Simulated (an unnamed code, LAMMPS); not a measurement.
# Local environments in glassy 79TiO2-21SiO2 (mol %) (99 atoms)

Density of this cell: 2.82 g/cm³. The cell holds 99 atoms: 26 Ti, 7 Si and 66 O. Its edges and angles: a = 11.376 Å, b = 11.376 Å, c = 11.376 Å, α = 90.0°, β = 90.0°, γ = 90.0°. 99 atoms (26 Ti, 7 Si, 66 O) placed at random at 3.23 g/cm³, melted at 4000 K for 10 ps at fixed volume with the Morse and Coulomb pair potential with partial charges (Pedone, Malavasi, Menziani, Cormack and Segre, J. Phys. Chem. B 110, 11780 (2006)). Quenched from 4000 K to 300 K at 50 K/ps and fixed volume, held 10 ps at zero pressure.

Method: Kohn-Sham DFT, PBE, PAW (set soft_2), plane waves (unnamed code; cutoff 420 eV, Γ point, gaussian smearing of 0.025 eV), at the geometry as built.

The whole cell was solved; only parts of it are printed.

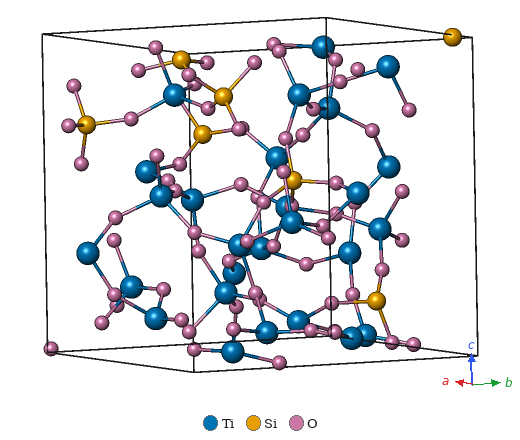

The whole cell (titanium blue, silicon orange, oxygen pink). Bonds to atoms that aren't drawn are left out. Some periodic images of atoms are drawn too.

A closer look about O66, which has 3 bonded neighbours where the commonest count for O is 2: 22 atoms, nearest first, numbered in the order of the input, with positions taken from that point.

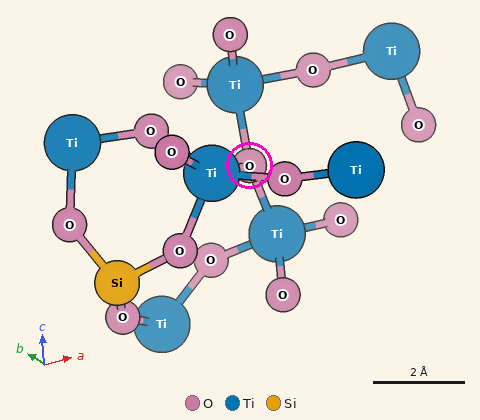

The atoms of the table, within 4.4 Å (arrows a, b, c point along x, y, z); some may hide others; the central atom is ringed.

```tsv
atom	x	y	z	distance (Å)	bonds	Löwdin charge (e)	Fx	Fy	Fz (eV/Å)
O66	0.00	0.00	0.00	0.00	3	-0.69	0.32	-0.45	0.53
Ti19	0.61	0.00	-1.76	1.87	4	1.30	-0.45	1.05	1.19
Ti26	0.34	1.18	1.45	1.90	5	1.34	0.40	-0.79	-2.10
Ti11	-1.62	-1.32	0.62	2.18	5	1.34	-2.14	1.67	-1.64
O75	-2.15	0.47	1.15	2.48	3	-0.65	0.18	0.52	0.54
O59	2.13	0.87	1.50	2.74	2	-0.57	-0.82	-0.15	0.03
O69	-0.44	1.20	-2.56	2.86	2	-0.61	0.73	1.73	0.42
O57	-0.55	-2.74	0.73	2.89	2	-0.60	0.16	-0.28	-0.39
O62	-0.01	-1.37	-2.61	2.95	2	-0.59	0.45	-1.05	-0.25
O61	-2.48	-1.32	-1.02	2.99	2	-0.71	2.18	-0.87	1.21
O67	-0.08	0.48	2.97	3.01	2	-0.55	0.29	-0.48	0.51
O36	-0.15	2.85	1.07	3.05	2	-0.70	-0.21	2.45	-0.56
O93	2.35	0.29	-1.92	3.05	2	-0.67	2.19	0.57	-0.40
O78	-2.94	-2.01	1.66	3.93	2	-0.60	-0.03	0.88	0.44
Si32	-3.70	-0.57	-1.77	4.14	4	1.69	1.21	1.69	1.22
Ti20	-3.89	0.91	1.12	4.15	4	1.30	1.25	-4.01	0.07
O84	4.18	-0.10	0.06	4.18	2	-0.59	1.08	-0.84	0.52
Ti14	3.78	0.27	1.77	4.19	4	1.33	-0.31	0.42	-1.37
Ti15	0.57	-4.03	1.12	4.22	4	1.39	2.78	0.60	0.33
Ti23	-1.75	1.16	-3.77	4.32	4	1.32	0.02	-1.54	1.01
O51	-3.14	0.31	-3.00	4.36	2	-0.72	-1.04	-0.09	0.24
O85	-4.33	0.38	-0.56	4.38	2	-0.73	-1.00	0.09	-1.02
```

The column of bonds counts only the pairs O-Ti within 2.64 Å, O-Si within 2.08 Å; other neighbours, such as metal atoms beside each other in a compound, aren't counted, and periodic images can show an atom twice.

Local excerpt of 26 atoms (numbers count through the whole input) about Ti20, which bears the longest force; x, y, z are measured from there.

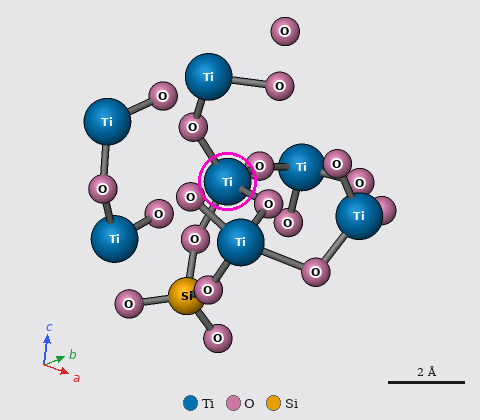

The atoms of the table, within 4.3 Å (arrows a, b, c point along x, y, z); some may hide others; the central atom is ringed.

```tsv
atom	x	y	z	distance (Å)	bonds	Löwdin charge (e)	Fx	Fy	Fz (eV/Å)
Ti20	0.00	0.00	0.00	0.00	4	1.30	1.25	-4.01	0.07
O73	-0.21	1.66	0.00	1.67	2	-0.53	-0.88	1.98	0.76
O75	1.74	-0.44	0.03	1.80	3	-0.65	0.18	0.52	0.54
O85	-0.43	-0.53	-1.67	1.81	2	-0.73	-1.00	0.09	-1.02
O38	-0.75	-0.81	1.50	1.87	2	-0.67	-1.17	-0.26	0.34
O78	0.96	-2.92	0.54	3.12	2	-0.60	-0.03	0.88	0.44
Ti11	2.27	-2.22	-0.49	3.22	5	1.34	-2.14	1.67	-1.64
Si32	0.20	-1.47	-2.88	3.24	4	1.69	1.21	1.69	1.22
Ti22	-0.06	3.36	-0.37	3.38	4	1.34	1.45	0.44	-1.91
O61	1.41	-2.22	-2.14	3.39	2	-0.71	2.18	-0.87	1.21
Ti16	-0.22	-1.14	3.19	3.40	4	1.38	0.35	0.52	0.39
O42	1.34	-0.03	3.18	3.45	3	-0.66	0.17	-1.05	-0.79
O65	-3.16	0.99	1.20	3.52	2	-0.72	1.35	0.50	0.64
O84	-3.30	-1.01	-1.06	3.61	2	-0.59	1.08	-0.84	0.52
Ti14	-3.70	-0.63	0.65	3.81	4	1.33	-0.31	0.42	-1.37
O55	1.72	3.61	-0.28	4.00	2	-0.71	-0.43	0.27	0.90
O66	3.89	-0.91	-1.12	4.15	3	-0.69	0.32	-0.45	0.53
O81	-3.16	1.48	-2.29	4.18	2	-0.58	1.13	0.10	0.01
O48	-0.82	-2.62	-3.18	4.20	2	-0.72	-2.13	-1.10	-1.22
O39	-0.44	3.59	-2.13	4.20	2	-0.73	-0.34	-0.51	-0.86
O36	3.74	1.94	-0.05	4.21	2	-0.70	-0.21	2.45	-0.56
O51	0.75	-0.60	-4.12	4.23	2	-0.72	-1.04	-0.09	0.24
Ti25	-3.28	-0.23	-2.67	4.24	4	1.37	-2.15	-0.19	-0.15
Ti26	4.23	0.27	0.33	4.26	5	1.34	0.40	-0.79	-2.10
O67	3.81	-0.42	1.86	4.26	2	-0.55	0.29	-0.48	0.51
O49	-0.29	2.17	3.72	4.32	2	-0.59	-0.19	-0.05	0.08
```

The column of bonds counts only the pairs O-Ti within 2.64 Å, O-Si within 2.08 Å; other neighbours, such as metal atoms beside each other in a compound, aren't counted, and periodic images can show an atom twice.

A closer look about Si33, one of the 7 Si atoms: 34 atoms, nearest first, numbered in the order of the input, with positions taken from that point.

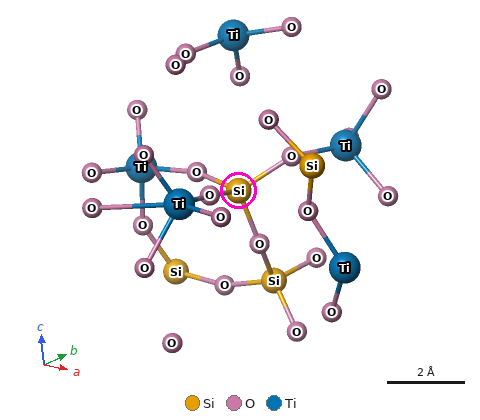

The atoms of the table, within 4.7 Å (arrows a, b, c point along x, y, z); some may hide others; the central atom is ringed.

```tsv
atom	x	y	z	distance (Å)	bonds	Löwdin charge (e)	Fx	Fy	Fz (eV/Å)
Si33	0.00	0.00	0.00	0.00	4	1.72	0.64	-0.05	-0.96
O55	-1.57	0.12	0.21	1.59	2	-0.71	-0.43	0.27	0.90
O43	0.16	0.42	-1.58	1.65	2	-0.81	0.85	-1.01	1.00
O83	0.84	1.25	0.69	1.66	2	-0.68	-1.10	-2.31	0.82
O36	0.45	-1.54	0.45	1.67	2	-0.70	-0.21	2.45	-0.56
Si28	-0.21	1.20	-2.93	3.17	4	1.75	0.23	-0.08	0.76
Ti15	1.17	2.96	0.50	3.22	4	1.39	2.78	0.60	0.33
Ti22	-3.35	-0.12	0.12	3.35	4	1.34	1.45	0.44	-1.91
Ti26	0.94	-3.21	0.83	3.45	5	1.34	0.40	-0.79	-2.10
O46	3.37	-0.91	0.31	3.50	2	-0.70	-1.43	-0.14	-1.20
O63	-1.74	0.89	-3.23	3.77	2	-0.80	-1.93	-0.94	-0.95
O52	-1.98	2.49	2.05	3.78	2	-0.62	0.42	-0.08	-1.39
O44	-1.43	0.00	3.58	3.85	2	-0.60	0.40	-0.65	-0.45
O87	2.61	2.87	-0.64	3.94	2	-0.72	-2.48	0.64	-0.98
O45	-0.16	2.80	-2.80	3.97	2	-0.70	0.49	0.13	1.28
O73	-3.50	-1.83	0.49	3.98	2	-0.53	-0.88	1.98	0.76
O39	-3.73	0.11	-1.64	4.08	2	-0.73	-0.34	-0.51	-0.86
Ti12	-1.37	1.77	3.52	4.17	4	1.27	-2.71	-1.35	-0.37
O90	0.83	0.79	-4.04	4.20	2	-0.75	1.79	-0.56	-1.68
O91	3.14	-0.18	-2.79	4.20	2	-0.60	-0.14	-0.46	0.20
O57	0.05	4.24	0.11	4.24	2	-0.60	0.16	-0.28	-0.39
O75	-1.55	-3.93	0.53	4.25	3	-0.65	0.18	0.52	0.54
Ti8	4.09	-0.50	-1.28	4.32	4	1.39	-1.29	-0.17	-0.64
O41	2.85	-1.52	2.96	4.39	2	-0.72	0.37	0.13	-0.71
O56	-4.21	0.81	1.27	4.47	2	-0.59	-0.83	1.09	1.70
O66	0.60	-4.39	-0.62	4.48	3	-0.69	0.32	-0.45	0.53
Si31	3.96	-1.19	1.76	4.49	4	1.69	-0.02	0.47	1.84
O70	0.19	2.38	3.83	4.51	2	-0.55	3.04	-0.67	-0.13
O69	0.17	-3.19	-3.18	4.51	2	-0.61	0.73	1.73	0.42
O59	2.73	-3.53	0.88	4.55	2	-0.57	-0.82	-0.15	0.03
O67	0.52	-3.91	2.35	4.59	2	-0.55	0.29	-0.48	0.51
O95	2.06	3.59	2.02	4.60	3	-0.65	-1.32	-0.02	0.15
Si30	-3.36	0.78	-3.09	4.63	4	1.74	0.81	-0.08	1.09
O64	0.19	-2.06	4.22	4.70	3	-0.69	1.15	-0.04	-0.12
```

The column of bonds counts only the pairs O-Ti within 2.64 Å, O-Si within 2.08 Å; other neighbours, such as metal atoms beside each other in a compound, aren't counted, and periodic images can show an atom twice.

The surroundings of O43, whose charge lies farthest from its element's mean, nearest first, numbered as they follow in the input and with coordinates relative to it.

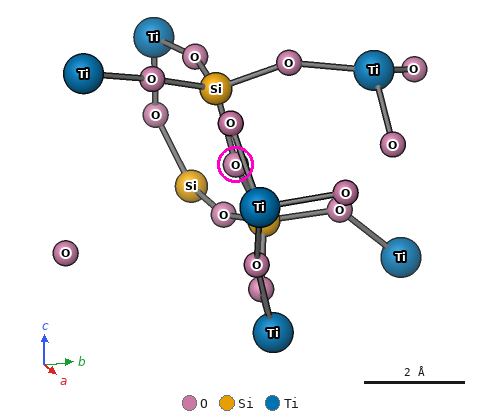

The atoms of the table, within 4.5 Å (arrows a, b, c point along x, y, z); some may hide others; the central atom is ringed.

```tsv
atom	x	y	z	distance (Å)	bonds	Löwdin charge (e)	Fx	Fy	Fz (eV/Å)
O43	0.00	0.00	0.00	0.00	2	-0.81	0.85	-1.01	1.00
Si28	-0.37	0.78	-1.35	1.60	4	1.75	0.23	-0.08	0.76
Si33	-0.16	-0.42	1.58	1.65	4	1.72	0.64	-0.05	-0.96
O55	-1.74	-0.30	1.80	2.52	2	-0.71	-0.43	0.27	0.90
O83	0.68	0.83	2.28	2.52	2	-0.68	-1.10	-2.31	0.82
O63	-1.90	0.48	-1.64	2.56	2	-0.80	-1.93	-0.94	-0.95
O90	0.67	0.38	-2.46	2.58	2	-0.75	1.79	-0.56	-1.68
O45	-0.32	2.39	-1.22	2.70	2	-0.70	0.49	0.13	1.28
O36	0.29	-1.96	2.03	2.84	2	-0.70	-0.21	2.45	-0.56
O91	2.98	-0.59	-1.21	3.27	2	-0.60	-0.14	-0.46	0.20
Ti15	1.01	2.54	2.09	3.44	4	1.39	2.78	0.60	0.33
O87	2.45	2.46	0.95	3.60	2	-0.72	-2.48	0.64	-0.98
Ti3	2.49	-0.01	-2.82	3.76	4	1.37	-2.25	0.98	1.84
Si30	-3.52	0.37	-1.50	3.84	4	1.74	0.81	-0.08	1.09
O39	-3.89	-0.31	-0.05	3.90	2	-0.73	-0.34	-0.51	-0.86
Ti22	-3.51	-0.54	1.71	3.94	4	1.34	1.45	0.44	-1.91
O69	0.00	-3.61	-1.60	3.95	2	-0.61	0.73	1.73	0.42
O46	3.20	-1.33	1.89	3.95	2	-0.70	-1.43	-0.14	-1.20
Ti8	3.93	-0.92	0.30	4.05	4	1.39	-1.29	-0.17	-0.64
O57	-0.11	3.83	1.69	4.18	2	-0.60	0.16	-0.28	-0.39
Ti26	0.78	-3.63	2.41	4.43	5	1.34	0.40	-0.79	-2.10
Ti13	-0.36	3.75	-2.34	4.43	4	1.34	-1.85	0.43	-0.30
O94	4.44	0.73	0.64	4.54	2	-0.69	1.53	0.05	-0.20
```

The column of bonds counts only the pairs O-Ti within 2.64 Å, O-Si within 2.08 Å; other neighbours, such as metal atoms beside each other in a compound, aren't counted, and periodic images can show an atom twice.

Neighbours are counted within 2.64 Å (O-Ti), 2.08 Å (O-Si).

Length of the force by element and coordination:

```tsv
element	coordination	atoms	mean length of the force (eV/Å)	spread	least	most
O	all	66	1.46	0.642	0.216	3.12
O	2	60	1.50	0.659	0.216	3.12
O	3	6	1.10	0.244	0.761	1.33
Si	all	7	1.75	0.613	0.798	2.54
Ti	all	26	2.08	0.832	0.659	4.20
Ti	4	20	1.99	0.870	0.659	4.20
Ti	5	6	2.39	0.596	1.40	3.17
```

Löwdin charges by element and coordination (they lack the spilled electrons, 0.038 e an atom on average):

```tsv
element	coordination	atoms	mean charge (e)	spread	least	most
O	all	66	-0.655	0.0629	-0.808	-0.532
O	2	60	-0.653	0.0653	-0.808	-0.532
O	3	6	-0.674	0.0196	-0.695	-0.651
Si	all	7	1.71	0.0232	1.69	1.75
Ti	all	26	1.34	0.0316	1.27	1.39
Ti	4	20	1.35	0.034	1.27	1.39
Ti	5	6	1.33	0.0154	1.30	1.34
```

The quench rate of 50 K/ps is many orders above laboratory rates, so the cell is likely richer in defects and strain than a real sample. The force components of 1.0 eV/Å r.m.s. hold both thermal displacement and the mismatch between the potential that made the cell and DFT. The network of bonds at the start is that of the classical potential that made the cell, and needn't be the one that DFT or experiment would give. Only the Γ point is sampled, in a cell whose shortest periodic width is 11 Å. The Löwdin charges lack the electrons that the projection spills, 0.038 e an atom on average.

Measured cost: 20 s on 4 threads of AMD EPYC 9R14 (Zen 4), shared host (unnamed code, SCF and DOS, PBE, Ti26Si7O66, 99 atoms, k-mesh 1×1×1, cutoff 420 eV).

[Logs are printed without paths, hosts, clocks, repeated set-up lines and the standing remarks that a program may print on its own settings, such as how far it seeks lower states.]

[Hosts, paths, dates, database ids (printed as entryN), source tags and the programs' standing remarks are cut or masked in the printed files.]
